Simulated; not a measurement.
# Run report: MoS$_{2}$, geometry relaxation (part 1 of 3)

MoS$_{2}$ (slab, 3 atoms in the cell), computed with DFT PBE+D3(BJ), scalar-relativistic, plane waves, PAW, spin-polarised.

The structure derives from a Materials Project entry. It belongs to a series of runs on one base structure; here: sheet relaxed with its cell in the plane. Figures and captions count atoms from 1; the log counts them from 0 in places.

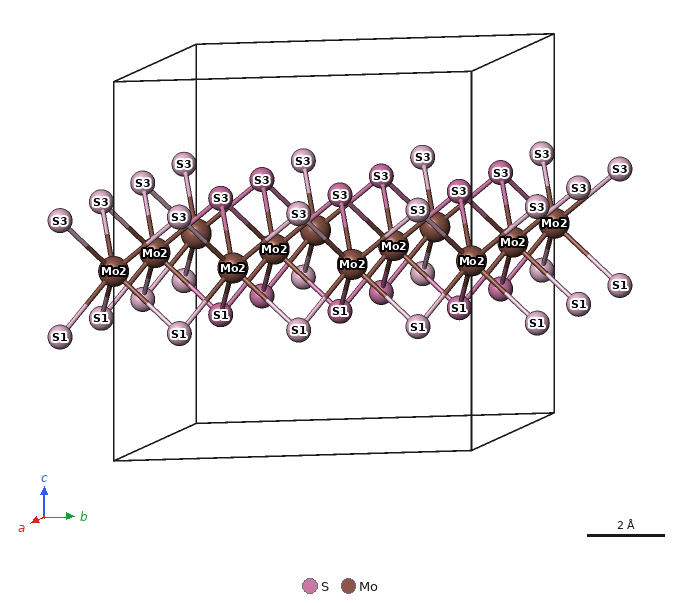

The input geometry (ball-and-stick view of the 2 × 3 repeat of the cell, with the vacuum cut short, seen slightly off an axis; neighbours outside the cell are drawn fainter; atoms are numbered from 1 in the order of the input).

### The input
```yaml
crystal:
  lattice:
    - [3.18412608, 0.0, 0.0]
    - [-1.59206304, 2.75753408, 0.0]
    - [0.0, 0.0, 23.1026500379]
  atoms:
    - { symbol: S, position: [0.33333333, 0.66666666, 0.4328507761] }
    - { symbol: Mo, position: [0.0, 0.0, 0.5], spin: 1.0 }
    - { symbol: S, position: [0.33333333, 0.66666666, 0.5671492239] }
basis:
  ecutwfc: 420
  fft_grid_basis: typed
kpoints:
  mp_grid: { grid: [12, 12, 1] }
hamiltonian:
  xc: pbe
  dispersion: d3bj
scf:
  occupations: { method: gaussian, width: 0.05 }
output:
  forces: true
  eigenvalues: true
  populations: true
  stress: true
efield:
  axis: 3
  dipole_correction: true
  ramp_width: 0.04
magnetization:
  spin_polarized: true
relax:
  adjacent_minimum: "off"
  f_tol: 0.02
  max_steps: 60
  cell: { fix: [c, alpha, beta], stress_tol: 0.05 }
```

Machine: 1 thread of Intel Xeon (Sapphire Rapids), 192 GiB of memory available, shared host.

Launch command:
```bash
dft run input.yaml --threads 1 --pin off --max-ram 2211MiB --backend cpu --events-out ev --progress --plain --runs-dir out
```

### Log
```
Engine: dft, x86_64-unknown-linux-gnu
Pseudopotentials: kind: paw
Pseudopotential: S, paw, valence charge 6, recommended cutoff 420 eV (normal), S.paw
Pseudopotential: Mo, paw, valence charge 14, recommended cutoff 420 eV (normal), Mo.paw
Functional definition: PBE
  parameter kappa = 0.804
  parameter beta = 0.06672455060314922
  exchange = pbe_x(kappa = kappa, mu = beta*pi^2/3)
  correlation = pbe_c(beta = beta)
Crystal: 3 atoms, lattice volume = 202.849 Å³
Basis set: ecut = 420 eV, 4013 PW (Γ), exchange–correlation on 48×48×320 points (8 copies of the dense FFT grid, shifted against one another)
Bands: 18, of which v1, the nominal top of the filled ones, is band 13 counted from 1 (12 counted from 0)
Symmetry: 6 space group operations
k-points: 19 of 144 (time reversal used)
Non-local potential: S, projectors of the file, l = 0: 2, l = 1: 2, l = 2: 2
Non-local potential: Mo, projectors of the file, l = 0: 3, l = 1: 2, l = 2: 2, l = 3: 1
PAW form: soft (Blöchl's): semilocal exchange-correlation on the pseudo side does not see the compensation charge
PAW one-centre angular grid: S, 110 points (default); XC on 64 Gauss nodes
PAW one-centre angular grid: Mo, 590 points (default); XC on 64 Gauss nodes
Initial density: superposition of atomic densities (neutral atoms: chi_scale 0, normalization atom)
Starting moments: Σ|m| = 1 μB on 1 of 3 sites
Initial wavefunctions: pseudopotential atomic-orbital guess
Functional: x = pbe(κ = 0.804, μ = 0.2195149727645171), c = pbe(β = 0.06672455060314922)
SCF iter   1: F=—  HF=-6764.771278 eV  |F-HF|=—  |Δ(HF+E_count)|=         —  Δρ=2.48e-2 (↑2.48e-2 ↓1.64e-2)  dr2=4.13e0  dr2_m=1.26e-1  M=0.000 μB ∫|m|=0.486 μB  β_m=0.30  ethr=3.10e-3  p=0.000 e·Å  D=6.61e-14 V/Å  ΔV_dip=-0.00 eV  dr2_dipole=1.21e-8  V_vac-E_F(+/−)=5.77/5.77 eV  ⟨swp⟩=10.7  Hψ=5079  notcnv=0
Mixer restart at iter 1: flushing history
efield: sawtooth ramp at fractional position 0.9800 (placed from the atoms, in the widest stretch of the axis that holds none; the zero of the levels goes with the place), width 0.0400; the density the first Hamiltonian is built on has a dipole p = 0.000 e·Å; the dipole correction subtracts the counter field D = 6.61e-14 V/Å, which shifts the + side's vacuum level by -0.00 eV against the − side's; the planar-averaged density in the ramp window peaks in size at 1.8e-6 e/Å³
preconditioner: auto → none  [insulator: Δε(μ)=0.772 eV  Ē_g=9.407 eV  σ=0.050 eV  W_gap=1.00  n_scr=14 (ndim 8)  ℏωp=11.1 eV  f_vac=0.696  D(μ)=0.00/eV (n_scr^D=0)  ε∞_Penn≈2.4]
SCF iter   2: F=—  HF=-6763.777226 eV  |F-HF|=—  |Δ(HF+E_count)|=   9.94e-1  Δρ=1.01e-2 (↑1.01e-2 ↓8.93e-3)  dr2=5.33e-1  dr2_m=6.18e-2  M=0.000 μB ∫|m|=0.450 μB  β_m=0.30  ethr=3.10e-3  p=0.000 e·Å  D=4.41e-5 V/Å  ΔV_dip=-0.00 eV  dr2_dipole=1.69e-7  V_vac-E_F(+/−)=5.96/5.96 eV  ⟨swp⟩=3.0  Hψ=1751  notcnv=0  defer=38  κ⁻¹=1.0e0(r=1)
SCF iter   3: F=—  HF=-6763.693318 eV  |F-HF|=—  |Δ(HF+E_count)|=   8.39e-2  Δρ=7.74e-3 (↑7.74e-3 ↓5.62e-3)  dr2=1.27e-1  dr2_m=3.60e-2  M=0.000 μB ∫|m|=0.379 μB  β_m=0.30  ethr=2.05e-3  p=-0.000 e·Å  D=-1.22e-4 V/Å  ΔV_dip=0.00 eV  dr2_dipole=8.64e-7  V_vac-E_F(+/−)=5.26/5.25 eV  ⟨swp⟩=2.0  Hψ=1255  notcnv=0  defer=38  κ⁻¹=8.5e-2(r=2)
SCF iter   4: F=—  HF=-6763.768349 eV  |F-HF|=—  |Δ(HF+E_count)|=         —  Δρ=5.18e-3 (↑5.03e-3 ↓5.18e-3)  dr2=2.74e-2  dr2_m=3.42e-2  M=0.000 μB ∫|m|=0.111 μB  β_m=0.30  ethr=4.88e-4  p=0.000 e·Å  D=3.25e-4 V/Å  ΔV_dip=-0.01 eV  dr2_dipole=7.04e-6  V_vac-E_F(+/−)=5.15/5.16 eV  ⟨swp⟩=2.1  Hψ=1136  notcnv=0  defer=38  κ⁻¹=8.5e-2(r=2)
SCF iter   5: F=—  HF=-6763.760448 eV  |F-HF|=—  |Δ(HF+E_count)|=   7.90e-3  Δρ=3.56e-3 (↑3.47e-3 ↓3.56e-3)  dr2=1.10e-2  dr2_m=1.71e-2  M=0.000 μB ∫|m|=0.089 μB  β_m=0.30  ethr=1.05e-4  p=-0.001 e·Å  D=-7.04e-4 V/Å  ΔV_dip=0.02 eV  dr2_dipole=2.90e-5  V_vac-E_F(+/−)=5.15/5.13 eV  ⟨swp⟩=1.1  Hψ=704  notcnv=0  defer=38  κ⁻¹=1.8e-3(r=3)
SCF iter   6: F=—  HF=-6763.756661 eV  |F-HF|=—  |Δ(HF+E_count)|=   3.79e-3  Δρ=7.91e-4 (↑7.91e-4 ↓7.35e-4)  dr2=9.51e-3  dr2_m=8.10e-4  M=0.000 μB ∫|m|=0.032 μB  β_m=0.30  ethr=4.23e-5  p=0.006 e·Å  D=5.56e-3 V/Å  ΔV_dip=-0.13 eV  dr2_dipole=2.06e-3  V_vac-E_F(+/−)=5.05/5.18 eV  ⟨swp⟩=2.5  Hψ=1247  notcnv=0  defer=38  κ⁻¹=1.0e-3(r=4)
SCF iter   7: F=—  HF=-6763.755747 eV  |F-HF|=—  |Δ(HF+E_count)|=   9.14e-4  Δρ=5.77e-4 (↑5.77e-4 ↓5.65e-4)  dr2=2.63e-4  dr2_m=4.88e-4  M=0.000 μB ∫|m|=0.028 μB  β_m=0.30  ethr=3.66e-5  p=-0.000 e·Å  D=-2.62e-4 V/Å  ΔV_dip=0.01 eV  dr2_dipole=4.16e-6  V_vac-E_F(+/−)=5.12/5.11 eV  ⟨swp⟩=1.9  Hψ=775  notcnv=0  defer=38  κ⁻¹=7.0e-6(r=5)
SCF iter   8: F=—  HF=-6763.755972 eV  |F-HF|=—  |Δ(HF+E_count)|=   2.25e-4  Δρ=1.96e-4 (↑1.42e-4 ↓1.96e-4)  dr2=2.75e-5  dr2_m=4.98e-5  M=0.000 μB ∫|m|=0.009 μB  β_m=0.30  ethr=1.01e-6  p=0.000 e·Å  D=1.62e-4 V/Å  ΔV_dip=-0.00 eV  dr2_dipole=2.36e-6  V_vac-E_F(+/−)=5.11/5.11 eV  ⟨swp⟩=3.2  Hψ=1451  notcnv=0  defer=38  κ⁻¹=3.1e-6(r=6)
SCF iter   9: F=—  HF=-6763.755998 eV  |F-HF|=—  |Δ(HF+E_count)|=   2.65e-5  Δρ=7.28e-5 (↑7.28e-5 ↓7.17e-5)  dr2=6.14e-6  dr2_m=6.76e-6  M=0.000 μB ∫|m|=0.004 μB  β_m=0.30  ethr=1.06e-7  p=-0.000 e·Å  D=-5.05e-5 V/Å  ΔV_dip=0.00 eV  dr2_dipole=4.52e-8  V_vac-E_F(+/−)=5.12/5.12 eV  ⟨swp⟩=2.2  Hψ=1123  notcnv=0  defer=38  κ⁻¹=6.7e-7(r=7)
SCF iter  10: F=—  HF=-6763.756009 eV  |F-HF|=—  |Δ(HF+E_count)|=   1.03e-5  Δρ=1.60e-5 (↑1.41e-5 ↓1.60e-5)  dr2=5.27e-7  dr2_m=2.05e-7  M=0.000 μB ∫|m|=0.000 μB  β_m=0.30  ethr=2.36e-8  p=0.000 e·Å  D=2.42e-6 V/Å  ΔV_dip=-0.00 eV  dr2_dipole=2.96e-9  V_vac-E_F(+/−)=5.12/5.12 eV  ⟨swp⟩=2.3  Hψ=1312  notcnv=0  defer=38  κ⁻¹=2.3e-8(r=8)
SCF iter  11: F=—  HF=-6763.756009 eV  |F-HF|=—  |Δ(HF+E_count)|=   1.73e-8  Δρ=8.10e-6 (↑8.10e-6 ↓7.69e-6)  dr2=1.79e-7  dr2_m=6.18e-8  M=0.000 μB ∫|m|=0.000 μB  β_m=0.30  ethr=2.03e-9  p=0.000 e·Å  D=4.49e-6 V/Å  ΔV_dip=-0.00 eV  dr2_dipole=8.62e-11  V_vac-E_F(+/−)=5.12/5.12 eV  ⟨swp⟩=2.6  Hψ=1273  notcnv=0  defer=38  κ⁻¹=5.8e-7(r=8)
SCF iter  12: F=—  HF=-6763.756009 eV  |F-HF|=—  |Δ(HF+E_count)|=   1.22e-7  Δρ=3.23e-6 (↑2.34e-6 ↓3.23e-6)  dr2=9.65e-9  dr2_m=9.79e-9  M=0.000 μB ∫|m|=0.000 μB  β_m=0.30  ethr=6.90e-10  p=0.000 e·Å  D=3.24e-6 V/Å  ΔV_dip=-0.00 eV  dr2_dipole=9.01e-11  V_vac-E_F(+/−)=5.12/5.12 eV  ⟨swp⟩=2.5  Hψ=1103  notcnv=0  defer=38  κ⁻¹=2.3e-7(r=8)
SCF iter  13: F=—  HF=-6763.756009 eV  |F-HF|=—  |Δ(HF+E_count)|=   2.51e-8  Δρ=1.27e-6 (↑1.27e-6 ↓5.69e-7)  dr2=2.44e-9  dr2_m=1.12e-9  M=0.000 μB ∫|m|=0.000 μB  β_m=0.30  ethr=3.71e-11  p=-0.000 e·Å  D=-1.18e-6 V/Å  ΔV_dip=0.00 eV  dr2_dipole=2.84e-11  V_vac-E_F(+/−)=5.12/5.12 eV  ⟨swp⟩=3.0  Hψ=1391  notcnv=0  defer=38  κ⁻¹=7.4e-8(r=8)
SCF iter  14: F=—  HF=-6763.756009 eV  |F-HF|=—  |Δ(HF+E_count)|=   1.07e-9  Δρ=5.58e-7 (↑5.58e-7 ↓4.43e-7)  dr2=2.28e-10  dr2_m=3.84e-10  M=0.000 μB ∫|m|=0.000 μB  β_m=0.30  ethr=9.40e-12  p=-0.000 e·Å  D=-4.72e-7 V/Å  ΔV_dip=0.00 eV  dr2_dipole=7.70e-13  V_vac-E_F(+/−)=5.12/5.12 eV  ⟨swp⟩=2.1  Hψ=1110  notcnv=0  defer=38  κ⁻¹=4.0e-8(r=8)
SCF iter  15: F=—  HF=-6763.756009 eV  |F-HF|=—  |Δ(HF+E_count)|=  5.20e-10  Δρ=2.99e-7 (↑2.99e-7 ↓2.88e-7)  dr2=6.25e-11  dr2_m=1.36e-10  M=0.000 μB ∫|m|=0.000 μB  β_m=0.30  ethr=1.00e-12  p=-0.000 e·Å  D=-5.09e-8 V/Å  ΔV_dip=0.00 eV  dr2_dipole=9.42e-14  V_vac-E_F(+/−)=5.12/5.12 eV  ⟨swp⟩=2.0  Hψ=1038  notcnv=0  defer=38  κ⁻¹=2.9e-7(r=8)
SCF iter  16: F=-6763.756009 eV  HF=-6763.756009 eV  |F-HF|=2.91e-11  |Δ(HF+E_count)|=  2.44e-10  Δρ=1.27e-7 (↑1.25e-7 ↓1.27e-7)  dr2=6.55e-11  dr2_m=1.98e-11  M=0.000 μB ∫|m|=0.000 μB  ethr=1.00e-12  p=0.000 e·Å  D=3.71e-7 V/Å  ΔV_dip=-0.00 eV  dr2_dipole=4.09e-12  V_vac-E_F(+/−)=5.12/5.12 eV  ⟨swp⟩=9.6  Hψ=2941  notcnv=0
WARN: the starting moments were not kept: the SCF closed with an absolute magnetisation of 4.8e-6 μB, where they sum to 1 μB in size (1 site). That is at most 0.1 of that sum. Measured as dr2_m measures the in/out step, that magnetisation stands 2.5e-12 eV from none, at or under the dr2_threshold of 1.0e-7 eV: it is no larger than a step whose dr2_m would equal this threshold. The system may hold no moment; this SCF shows only that its start led to no more than that. To try another start: raise the starting moments (crystal.atoms[].spin, magnetization.per_species, magnetization.initial_magnetization, or on a non-collinear deck that types none of these the spinor_matrix: blocks that start its atoms; where the total moment is fixed, keep their sum and leave initial_magnetization as it is; typed ones take the place of any that the run laid by itself, positive ones on a crystal's lanthanoids without a Hubbard term where scf.initial_density.shell_occupations: [] is typed) or, if the notice of its spin-set hold's release reads "site moments contracting" or "site moments show no strong build", lengthen the hold (scf.mixing.spin_hold: { on: { confirm: 4 } }). Each may lead to a state that holds a moment. A second SCF, from the converged charge density, with the starting moments and any scf.initial_density.shell_occupations laid on it anew, would have followed, and was not run: the deck does not ask for one (magnetization.retry_lost_moments is false, the default). To let it run, set magnetization.retry_lost_moments: true and run the deck again, where that key's refused combinations let it; where memory then withholds it, that run's warning says so.
SCF 1 converged in 16 iterations: F = -6763.756009 eV  dr2 = 6.55e-11
  greatest PAW one-centre occupation: 0.998 electrons in one spin orbital (limit 2), on the Mo atom at site 1 (counted from 0), in its partial waves of l = 0
relax step   1: F+E_penalty+E_count = -6763.75600874 eV  Δ(F+E_penalty+E_count) = +0.000e0 eV  max|allowed force component| = 1.157e-1 eV/Å  Δτ_max = 0.0000 Å  P = -0.295 GPa  Ω = 202.849 Å³  fix = [c, alpha, beta]  reactions: c +0.281 GPa  (16 SCF iters, dr2 threshold 1.00e-7 eV, accepted)
Crystal: 3 atoms, lattice volume = 196.497 Å³
Basis set: ecut = 420 eV, 3797 PW (Γ), exchange–correlation on 48×48×320 points (8 copies of the dense FFT grid, shifted against one another)
Initial density: handed on by an earlier stage of this run
Starting moments: Σ|m| = 1 μB on 1 of 3 sites; this step starts from the density that it was given
Initial wavefunctions: those handed on with the density
iter 1 solved again at ethr=2.52e-5 eV; its pass at ethr=3.10e-3 eV (dr2=6.54e-3 eV) is discarded
```

The run behind this (3 atoms in its input) needed 89 s of wall time on one thread of Intel Xeon Platinum 8488C (Sapphire Rapids). The machine was shared, and the program was a development build.
